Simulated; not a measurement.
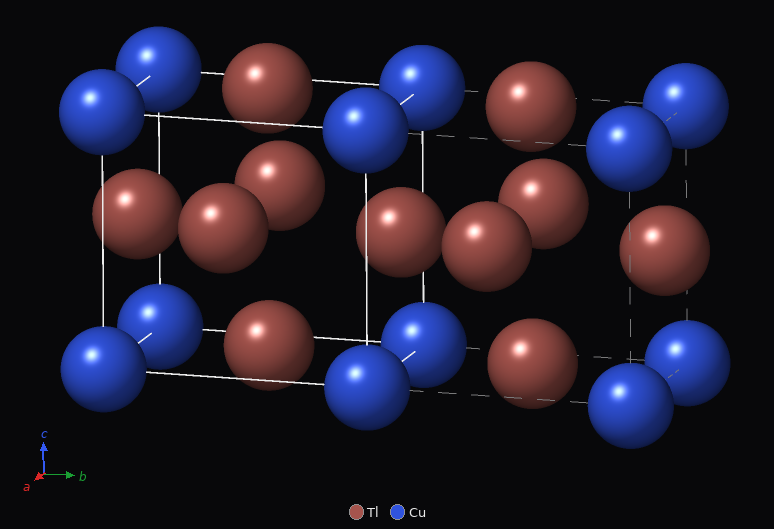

The figure gives a spheres-only picture of the atoms, viewed slightly off an axis. The structure is repeated 1×2×1 times; solid lines mark one unit cell.

Tl₃Cu, a = 4.69 Å, b = 4.65 Å, c = 4.53 Å, α = 92.17°, β = 88.27°, γ = 90.87°.

All computed values are from DFT PBEsol, scalar-relativistic, plane waves, PAW. Settings: a 420 eV plane-wave basis, an 8×8×8 mesh of k-points, Gaussian smearing of 0.1 eV, no spin polarisation.

What is the band gap, if any?

A metal: bands cross the Fermi level.

Give the pressure and its sign.

The computed pressure is -0.3 GPa (stretched: it would shrink). The stress isn't hydrostatic: its largest component is 1.1 GPa.

Origin of the cell: a structure listed in the Materials Project. The cell was then strained or its atoms displaced on purpose. A calculation with the program used it as input.

Cost: the PBEsol single point behind this (4 atoms in its input) took 71 s of wall time on one thread (processor not recorded). The program was a development build.
